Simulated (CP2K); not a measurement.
**CHCl2F (dichlorofluoromethane) at PM6**

What is the energy change on altering one bond length of CHCl2F (dichlorofluoromethane) at PM6? 

The results are computed with CP2K 2026.2.

6 further runs of the same task are left out: 3 that didn't finish, 3 set aside as unsound or not needed.

**What was measured.**

NIST CCCBDB quotes, for the gas: dipole moment 1.29 D.

The results are compared with them further down.

### 1 The structure to begin with

CHCl2F: 5 atoms, total charge 0, spin state singlet. As SMILES, `FC(Cl)Cl`. The coordinates come from a PBE0-D4/def2-TZVP relaxation.

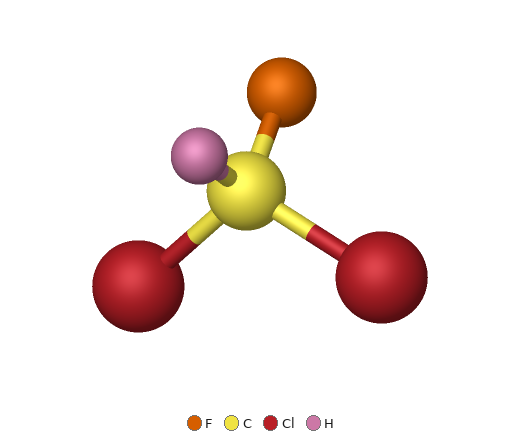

The structure, seen from a chosen angle (fluorine orange, carbon yellow, chlorine red, hydrogen pink).

### 2 The energy at PM6

File molecule.xyz:

```xyz
5

F     -0.590600     0.132500     1.230400
C      0.006400     0.099400     0.030700
Cl     1.459900    -0.886800     0.126900
Cl    -1.120400    -0.525200    -1.167100
H      0.294600     1.106400    -0.262500
```

File qs.inp:

```
&GLOBAL
    PROJECT_NAME qs
    RUN_TYPE ENERGY
    PRINT_LEVEL MEDIUM
&END

&FORCE_EVAL
    METHOD QS
    &DFT
        ! Quickstep
        &QS
            METHOD PM6
            EPS_DEFAULT 1.0E-10
            &SE
                &COULOMB
                    CUTOFF [angstrom] 50
                    RC_RANGE [angstrom] 0
                &END
                &EXCHANGE
                    CUTOFF [angstrom] 50
                    RC_RANGE [angstrom] 0
                &END
            &END
        &END
        ! cluster boundary conditions
        &POISSON
            PERIODIC NONE
            POISSON_SOLVER ANALYTIC
        &END
        &SCF
            SCF_GUESS ATOMIC
            EPS_SCF 1.0E-07
            MAX_SCF 50
            &OT
                MINIMIZER DIIS
                PRECONDITIONER FULL_ALL
            &END
            &OUTER_SCF
                EPS_SCF 1.0E-07
                MAX_SCF 8
            &END
        &END
        ! extra output
        &PRINT
            &MOMENTS
                PERIODIC F
                REFERENCE COM
                MAX_MOMENT 1
            &END
            &MO_CUBES
                NLUMO 5
                NHOMO -1
                WRITE_CUBE F
            &END
            &HIRSHFELD OFF
            &END
        &END
    &END
    ! structure
    &SUBSYS
        &CELL
            ABC 12.6 12 12.4
            PERIODIC NONE
        &END
        &TOPOLOGY
            COORD_FILE_NAME molecule.xyz
            COORD_FILE_FORMAT XYZ
            &CENTER_COORDINATES
            &END
        &END
    &END
&END
```

Launch:

```
$ OMP_NUM_THREADS=1 cp2k.psmp qs.inp > qs.out
```

Output:

```text
CP2K| version string:                                       CP2K version 2026.2
[...]
 GLOBAL| Method name                                                        CP2K
[...]
 GLOBAL| Run type                                                         ENERGY
[...]
                             - Atoms:                                          5
[...]
                             - Spherical basis functions:                     27
[...]
 Number of electrons:                                                         26
[...]
     1 OT DIIS     0.15E+00    0.0     0.22986200       -38.3631773514 -3.84E+01
[...]
     6 OT DIIS     0.15E+00    0.0     0.00000005       -41.0229056526 -1.94E-12
  *** SCF run converged in     6 steps ***
  Core-core repulsion energy [eV]:                           1515.62500172246928
  Core Hamiltonian energy [eV]:                             -1809.12098669146690
  Two-electron integral energy [eV]:                        -1645.58809530854933
  Electronic energy [eV]:                                   -2631.91503434574179
  Total energy [eV]:                                        -1116.29003262327228
  Atomic reference energy [eV]:                              1113.42811999518835
  Heat of formation [kcal/mol]:                               -65.99727827960075
[...]
 SE_DIPOLE| Moment [Debye]         -0.36471851      -1.28348524       0.36858951
 SE_DIPOLE| Derivative [a.u.]       0.00000000       0.00000000       0.00000000
 *** WARNING in qs_scf_post_se.F:140 :: Printing of MO cube files not ***
 *** implemented for Semi-Empirical method.                           ***
 ENERGY| Total FORCE_EVAL ( QS ) energy [hartree]            -41.022905652566216
[...]
```

It took 1.2 s on 1 thread of Intel Xeon Platinum 8488C (Sapphire Rapids), shared host; peak memory 0.25 GiB.

### 3 The distorted shape, same level

Changes to molecule.xyz since step 2:

```diff
@@ -2,3 +2,3 @@
 
-F     -0.590600     0.132500     1.230400
+F     -0.889116     0.149051     1.830283
 C      0.006400     0.099400     0.030700
```

File gas.inp:

```
&global
  project_name gas
  run_type ENERGY
  print_level MEDIUM
&end global
&force_eval
  method Quickstep
  &dft
    charge 0
    multiplicity 1
    ! Quickstep
    &qs
      method PM6
      eps_default 1.0E-10
      &se
        &coulomb
          cutoff [angstrom] 50
          rc_range [angstrom] 0
        &end coulomb
        &exchange
          cutoff [angstrom] 50
          rc_range [angstrom] 0
        &end exchange
      &end se
    &end qs
    &poisson
      periodic NONE
      poisson_solver ANALYTIC
    &end poisson
    &scf
      scf_guess ATOMIC
      eps_scf 1.0E-07
      max_scf 50
      &ot ON
        minimizer DIIS
        preconditioner FULL_ALL
      &end ot
      &outer_scf
        eps_scf 1.0E-07
        max_scf 8
      &end outer_scf
    &end scf
    &print
      &moments
        periodic F
        reference COM
        max_moment 1
      &end moments
      &mo_cubes
        nlumo 5
        nhomo -1
        write_cube F
      &end mo_cubes
      &hirshfeld OFF
      &end hirshfeld
    &end print
  &end dft
  &subsys
    ! box in angstrom
    &cell
      abc [angstrom] 12.6 12 13
      periodic NONE
    &end cell
    &topology
      coord_file_name molecule.xyz
      coord_file_format XYZ
      &center_coordinates
      &end center_coordinates
    &end topology
  &end subsys
&end force_eval
```

Launch:

```
$ OMP_NUM_THREADS=1 cp2k.psmp -i gas.inp -o gas.out
```

Output:

```text
CP2K| version string:                                       CP2K version 2026.2
[...]
 GLOBAL| Method name                                                        CP2K
[...]
 GLOBAL| Run type                                                         ENERGY
[...]
                             - Atoms:                                          5
[...]
                             - Spherical basis functions:                     27
[...]
 Number of electrons:                                                         26
[...]
     1 OT DIIS     0.15E+00    0.0     0.23463655       -38.4442373377 -3.84E+01
[...]
     8 OT DIIS     0.15E+00    0.0     0.00000007       -40.9013413829 -5.79E-12
  *** SCF run converged in     8 steps ***
  Core-core repulsion energy [eV]:                           1370.17039281647544
  Core Hamiltonian energy [eV]:                             -1809.52442616593316
  Two-electron integral energy [eV]:                        -1347.25613453825963
  Electronic energy [eV]:                                   -2483.15249343506275
  Total energy [eV]:                                        -1112.98210061858731
  Atomic reference energy [eV]:                              1113.42811999518835
  Heat of formation [kcal/mol]:                                10.28545198297389
[...]
 SE_DIPOLE| Moment [Debye]         -1.42567566      -0.74070298       2.63586504
 SE_DIPOLE| Derivative [a.u.]       0.00000000       0.00000000       0.00000000
 *** WARNING in qs_scf_post_se.F:140 :: Printing of MO cube files not ***
 *** implemented for Semi-Empirical method.                           ***
 ENERGY| Total FORCE_EVAL ( QS ) energy [hartree]            -40.901341382916328
[...]
```

Wall time 1.3 s (1 thread of Intel Xeon Platinum 8488C (Sapphire Rapids), shared host); peak memory 0.25 GiB.

### 4 Summary of results

At PM6:

| quantity | value |
| --- | --- |
| first shape: total energy | -41.02291 Eh |
| first shape: dipole moment | 1.38 D |
| first shape: heat of formation | -66.0 kcal/mol |
| distorted shape: total energy | -40.90134 Eh |
| distorted shape: dipole moment | 3.09 D |
| distorted shape: heat of formation | 10.3 kcal/mol |
| energy change with the F1–C2 bond stretched from 1.340 to 2.011 Å | 3.308 eV |

One bond (distorted shape) is far stretched, which a spin-restricted single reference describes badly. With the F1–C2 bond stretched from 1.340 to 2.011 Å the energy rises by 3.31 eV (76 kcal/mol). The first shape isn't relaxed at this level, so the change isn't measured from a minimum. A restricted reference can't describe the breaking bond well at this length. The measured dipole moment is 1.29 D (NIST CCCBDB); the computed value is 0.09 D (7 %) too high.
